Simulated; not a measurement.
# The complex V_C-V_C in C (Fd-3m) at charge +1, part 2 of 2

Aim: the structure, spin and electronic states of V_C-V_C in C (Fd-3m) with charge +1. The model is a cell of 128 host atoms with 2 C taken out.

Plane-wave PAW DFT, PBEsol; relaxation and single points of a defect supercell at fixed charge in a uniform background.

So far: The starting structure; Relaxing the atoms, PBEsol.

**3. Levels and charges at this geometry**

Level of this step: plane-wave PAW DFT, PBEsol; single point of a charged defect supercell on the structure relaxed with PBEsol; PAW set soft_1.

Defect states can disperse in a cell of this size, so the energy is taken again at a 2×2×2 shifted mesh, on the relaxed structure. This run also reports how far each state near the gap is spread, and the spin density at the nuclei.

The sampling is now a 2×2×2 shifted mesh.

Contents of qp1_M1.point/input.yaml:

```yaml
crystal:
  checkpoint: "../qp1_M1.relax.run"
  host: checkpoint
total_charge: 1
basis:
  ecutwfc: 420
  xc_grid: 2
hamiltonian:
  xc: pbesol
  pseudopotentials: { kind: paw, paw: { folder: soft_1 }, xc_functional: pbe }
kpoints:
  mp_grid: { grid: [2, 2, 2], shift: [0.5, 0.5, 0.5] }
magnetization:
  spin_polarized: true
  initial_magnetization: 1
  spin_locking: { lock_magnetization: hard }
scf:
  occupations: { method: fermi_dirac, width: 0.01 }
  max_iter: 60
output:
  forces: true
  eigenvalues: true
  charged_corrections:
    epsilon: 5.87
    static_epsilon: 5.87
    defect_position: [0.40625, 0.53125, 0.53125]
  eigenstates: { localisation: true }
  populations: true
  efg: {}
  band_densities: [{ bands: [v1, v1] }, { bands: [c1, c1] }]
  write_density: true
  write_potential: true
  volumetric_format: npy
  elf: true
checkpoint:
  read: "../qp1_M1.relax.run"
  write: "../qp1_M1.point.run"
  compress: false
  write_wavefunctions: false
  write_every: 100000
```

On the command line:

```bash
> dft run input.yaml --threads 4 --pin off --max-ram 15073MiB --backend cpu --events-out ev --progress --plain --runs-dir out
```

Numbers of over 12 decimals in the logs are rounded to 6 here.

Output:

```text
[...]
crystal.checkpoint: the structure is that of <dir>, a `relax` run, at its step 6: its result, under pbesol at a charge of 1 e; 126 atoms read, 0 with a starting moment; crystal.structure_sha256 for this input is
[...]
Crystal: 126 atoms, lattice volume = 718.100 Å³
Basis set: ecut = 420 eV, 14163 PW (Γ), exchange–correlation on 144×144×144 points (8 copies of the dense FFT grid, shifted against one another)
Bands: 378, of which v1, the nominal top of the filled ones, is band 252 counted from 1 (251 counted from 0)
Symmetry: 1 space group operations
[...]
k-points: 4 of 8 (time reversal used)
[...]
Starting moments: Σ|m| = 1 μB on 126 of 126 sites; this step starts from the density that it was given
[...]
SCF iter  11: F=-31085.097482 eV  HF=-31085.097482 eV  |F-HF|=2.33e-10  |Δ(HF+E_count)|=   4.02e-9  Δρ=3.15e-7 (↑3.15e-7 ↓2.58e-7)  dr2=1.84e-9  dr2_m=1.85e-10  M=1.000 μB ∫|m|=1.113 μB  ethr=3.10e-12  ⟨swp⟩=7.0  Hψ=13214  notcnv=0
SCF 1 converged in 11 iterations: F = -31085.097482 eV  dr2 = 1.84e-9
[...]
SCF converged after 11 iterations
Stability checked in part: among states of this total moment the steps that led to this state did not find it unstable. No probe was made; neither looks for a lower state of another moment (fixed_total_moment; see scf.lower_state_search)
Magnetization: 1.0000 μB (252.0000 up, 251.0000 down)
Absolute magnetization: 1.1153 μB (∫|ρ↑−ρ↓|, with the PAW one-centre terms)
[...]
Per-site moments (μB) at R_I (Å): [(0.000100963, 0.634270), (9.556028732987457e-5, 0.634163), (0.000396775, 0.634256), [... 123 left out ...]
Free energy (F): -31085.097482 eV
[...]
Internal energy: -31085.096835 eV  (E = F + TS)
E sigma→0 (E₀):  -31085.097159 eV
Entropy (-TS):   -0.000647 eV (-0.005 meV/atom)
Fermi energy:    13.996990 (↑ 13.996993, ↓ 13.504269) eV
[...]
--- Forces (eV/Å), atoms counted from 1 ---
  atom   1  C      0.02428909     0.03841883     0.03929011
  atom   2  C     -0.03034033    -0.02785535    -0.02845320
  [... 45 atoms left out ...]
  atom  48  C      0.09456970     0.17560738    -0.13528405
  [... 4 atoms left out ...]
  atom  53  C      0.22346882     0.06440757     0.04488679
  atom  54  C     -0.15642439    -0.10779015    -0.02622594
  [... 4 atoms left out ...]
  atom  59  C      0.08687210    -0.13239705     0.16989586
  atom  60  C     -0.14201211    -0.01857818    -0.09263908
  [... 16 atoms left out ...]
  atom  77  C      0.13569217     0.03183010     0.07881445
  atom  78  C     -0.09478234     0.12875530    -0.16982795
  [... 4 atoms left out ...]
  atom  83  C      0.15980969     0.09543354     0.04102674
  atom  84  C     -0.23006487    -0.06663579    -0.04279040
  [... 4 atoms left out ...]
  atom  89  C     -0.09211964    -0.16606918     0.12322820
  [... 37 atoms left out ...]
  max |Σ_I F_I| component: 9.16e-6 eV/Å
--- PAW observables at the nuclei: V_zz in 10²¹ V/m², potentials from the cell's mean, atoms counted from 1 ---
  [... 94 lines on atoms farther from the defect left out ...]
  atom  48  C  V_zz =    +0.660444   η = 0.2504   by run symmetry: allowed
            electrostatic potential = -418.693410 V   contact ρ = 860.094974 e/Å³   contact ρ_s (e/Å³): all electrons +0.009085, valence +0.007705
  [... 8 lines on atoms farther from the defect left out ...]
  atom  53  C  V_zz =    +2.198016   η = 0.0641   by run symmetry: allowed
[...]
atom  54  C  V_zz =    +2.728211   η = 0.0929   by run symmetry: allowed
[...]
atom  59  C  V_zz =    +0.657483   η = 0.2552   by run symmetry: allowed
[...]
atom  60  C  V_zz =    +2.725596   η = 0.0947   by run symmetry: allowed
[...]
atom  77  C  V_zz =    +2.719920   η = 0.0959   by run symmetry: allowed
[...]
atom  78  C  V_zz =    +0.658909   η = 0.2606   by run symmetry: allowed
[...]
atom  83  C  V_zz =    +2.724606   η = 0.0947   by run symmetry: allowed
[...]
atom  84  C  V_zz =    +2.192745   η = 0.0633   by run symmetry: allowed
[...]
atom  89  C  V_zz =    +0.656222   η = 0.2584   by run symmetry: allowed
[...]
--- Charged-cell corrections in eV (Makov–Payne, q = +1.000 e, ε = 5.870) ---
[...]
E_corr1          = +0.395605  (monopole, q²α_M/2εL)
[...]
--- Band table (eV; the first three rows and the last of 8) ---
[...]
[... further k-points left out ...]
--- Löwdin populations: 126 sites ---
  site symbol       q [e]    m [muB]
     0      C      3.9812     0.0002
     1      C      3.9812     0.0002
  [... 45 atoms left out ...]
    47      C      3.9713    -0.0015
  [... 4 atoms left out ...]
    52      C      3.9931     0.2713
    53      C      3.9825     0.0784
  [... 4 atoms left out ...]
    58      C      3.9713    -0.0013
    59      C      3.9829     0.0742
  [... 16 atoms left out ...]
    76      C      3.9833     0.0735
    77      C      3.9713    -0.0012
  [... 4 atoms left out ...]
    82      C      3.9827     0.0784
    83      C      3.9929     0.2743
  [... 4 atoms left out ...]
    88      C      3.9713    -0.0015
  [... 37 atoms left out ...]
  spilling = 0.003479 (of n_electrons = 503.000000)
--- Band densities, each state counted as filled ---
  window                                       electrons  max residual (eV)  cut levels
  bands: [v1, v1]                    1.000000 + 1.000000             1.9e-4           0
  bands: [c1, c1]                    1.000000 + 1.000000             1.5e-4           0
```

Run time: 4.4 min. Hardware: 4 threads of Arm Neoverse V2, shared host; peak memory 5.4 GiB.

Under PBEsol at a 2×2×2 shifted mesh the largest force component on this structure is 0.23 eV/Å, so it isn't at rest in these settings.

From eigenstates.tsv, first k-point; energies on the run's zero. The participation number counts the atoms that a state is spread over, of 126; bands count from 0.

```tsv
spin	band	energy (eV)	occupation	participation	largest share on	share
down	245	11.840	1.00	110.1	C2	0.02
down	246	11.857	1.00	83.3	C60	0.03
down	247	12.191	1.00	76.8	C53	0.05
down	248	12.325	1.00	45.4	C60	0.06
down	249	12.695	1.00	107.6	C54	0.01
down	250	12.899	1.00	121.9	C53	0.02
down	251	14.334	0.00	9.9	C53	0.21
down	252	14.341	0.00	11.9	C60	0.16
down	253	15.007	0.00	10.0	C84	0.21
down	254	15.198	0.00	11.1	C77	0.15
down	255	17.832	0.00	102.3	C43	0.01
up	246	11.829	1.00	109.8	C95	0.02
up	247	12.066	1.00	57.1	C53	0.06
up	248	12.264	1.00	91.2	C54	0.03
up	249	12.676	1.00	106.1	C54	0.02
up	250	12.873	1.00	120.3	C53	0.02
up	251	13.874	1.00	11.4	C84	0.20
up	252	14.172	0.00	11.9	C60	0.14
up	253	14.551	0.00	11.5	C53	0.19
up	254	15.025	0.00	11.4	C77	0.15
up	255	17.825	0.00	102.8	C43	0.01
up	256	17.859	0.00	120.1	C43	0.01
```

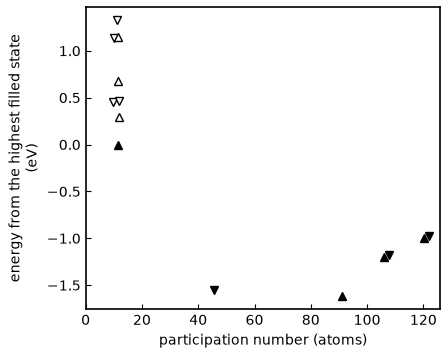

States next to the filling edge at the first k-point: energy against spread. Filled marks are occupied, open marks empty; triangles up and down are the spins.

Under PBEsol at the first k-point of a 2×2×2 shifted mesh, the highest filled state is spin up, spread over 11 of 126 atoms, and the lowest empty one, 0.30 eV above it, is spin up, spread over 12 of 126 atoms.

Löwdin populations of the atoms near the centre, and their excess over far atoms of the same element, which can also hold differences between inequivalent host sites (the log counts sites from 0):

```tsv
atom	distance from the centre (Å)	electrons	excess
C60	2.02	3.983	0.003
C54	2.03	3.982	0.002
C83	2.03	3.983	0.003
C77	2.03	3.983	0.003
C53	2.05	3.993	0.013
C84	2.05	3.993	0.013
C59	2.57	3.971	-0.009
C89	2.57	3.971	-0.009
```

The largest moments in the atoms' spheres: C84 0.12, C53 0.11, C54 0.04, C83 0.04, C60 0.03, C77 0.03 μB.

Isotropic hyperfine couplings from the contact spin densities (Fermi contact term with core polarisation, no dipolar part), the largest:

```tsv
atom	isotope	distance from the centre (Å)	contact spin density (e/Å³)	A (MHz)
C84	13C	2.05	0.508	84.6
C53	13C	2.05	0.504	84.0
C83	13C	2.03	0.232	38.6
C54	13C	2.03	0.231	38.4
C77	13C	2.03	0.225	37.5
C60	13C	2.02	0.225	37.4
C116	13C	4.43	0.0897	14.9
C21	13C	4.43	0.0891	14.8
C86	13C	4.06	0.0778	13.0
C92	13C	4.06	0.0777	12.9
```

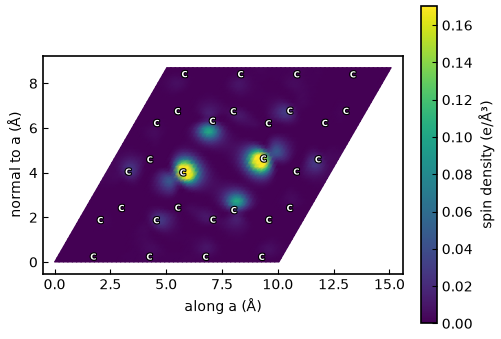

Spin density in the ac plane at fractional y = 0.531, through the centre, with atoms of C within 0.45 Å of it.

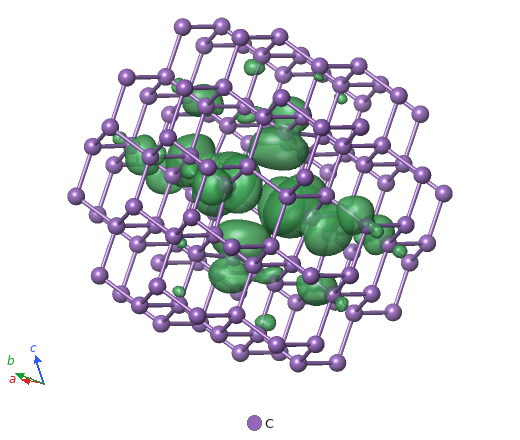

Surface of spin density = 0.0065 e/Å³, which holds about 70 % of the integral of its size. Atoms within 5.5 Å of the centre are drawn.

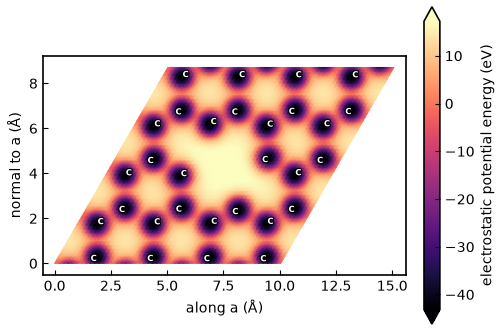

Electrostatic potential energy in the ac plane at fractional y = 0.531, through the centre, with atoms of C within 0.45 Å of it. With pseudopotentials it is smooth inside the atoms' cores, unlike the true potential.

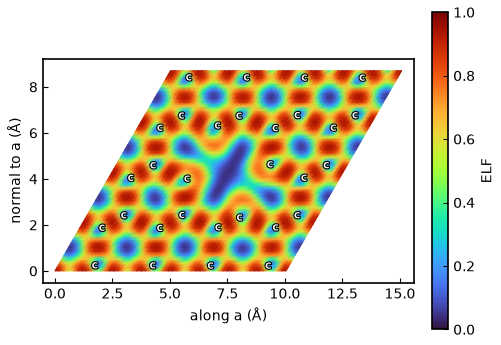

ELF in the ac plane at fractional y = 0.531, through the centre, with atoms of C within 0.45 Å of it. It is the smooth field of the valence electrons, not physical close to the nuclei.

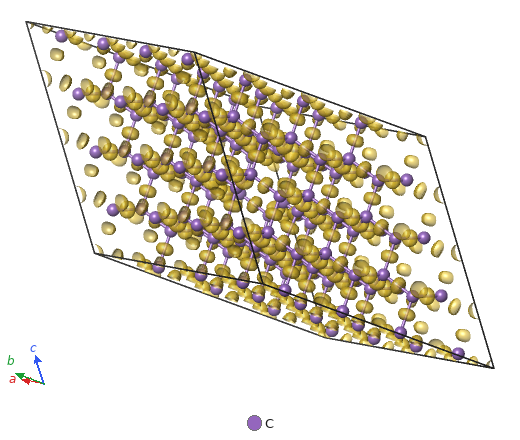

Surface of ELF = 0.85. Bonds to atoms that aren't drawn are left out.

From the caveats of place-levels on the PBEsol run of this state at a 2×2×2 shifted mesh, each cut to its opening words:

- charge +1 (1 μB): it parts from the run at its places by a charge that spreads by about 1.6 Å along one vector (1.4 Å or more is wide), by its potential at epsilon 5.87, taken [...]

**4. Results**

| Property | Result |
| --- | --- |
| charge | +1 |
| total moment | 1.00 μB, locked in the input |
| energy gained in the first finished relaxation of this state as set up | 7.97 eV, from the randomly displaced start |
| largest displacement from the ideal sites | 0.12 Å |
| atoms nearest to the centre | C 2.02, C 2.03, C 2.03, C 2.03, C 2.05, C 2.05 Å |
| correction by place-levels, image charge and alignment (PBEsol) | -0.04 eV |
| highest filled state at the first k-point | spin up, spread over 11 of 126 atoms |
| lowest empty state at the first k-point | 0.30 eV above it, spin up, spread over 12 of 126 atoms |

What this shows: At charge +1 the cell relaxes by 7.97 eV from its start (a figure that depends in part on that start) in its first finished relaxation; after the last one (PBEsol) atoms stand up to 0.12 Å from the ideal sites; at the first k-point the highest filled state is spread over 11 of 126 atoms and the lowest empty one lies 0.30 eV above it. place-levels (PBEsol) holds charge +1 at 1 μB, and puts (+2/+1) at 0.00 eV (with band filling) and (+1/0) at 0.68 eV above the valence top, with a gap of 4.02 eV. The energy fell by 7.971 eV from the randomly displaced start; against the sites as typed, C84 ends farthest off, by 0.12 Å, once the mean shift is taken out. Against a neutral run at the same places, place-levels reads the difference in charge as wide (1.56 Å where it is widest against the cell, wide from 1.42 Å); the carrier so read can be that of either run. Keep in mind: PBEsol makes the gap too small and tends to spread out bound carriers; force components of up to 0.23 eV/Å remain in a run at the final settings.

[Logs are printed without paths, hosts, clocks, repeated set-up lines and the standing remarks that a program may print on its own settings, such as how far it seeks lower states.]

[Hosts, paths, dates, database ids (printed as entryN), source tags and the programs' standing remarks are cut or masked in the printed files.]

[A defect's name tells the site on which it was built; relaxed atoms can leave that site.]

[For some hosts the program warned that the k-mesh of the response run may be too coarse for force constants and the static dielectric constant; such warnings are not shown here.]
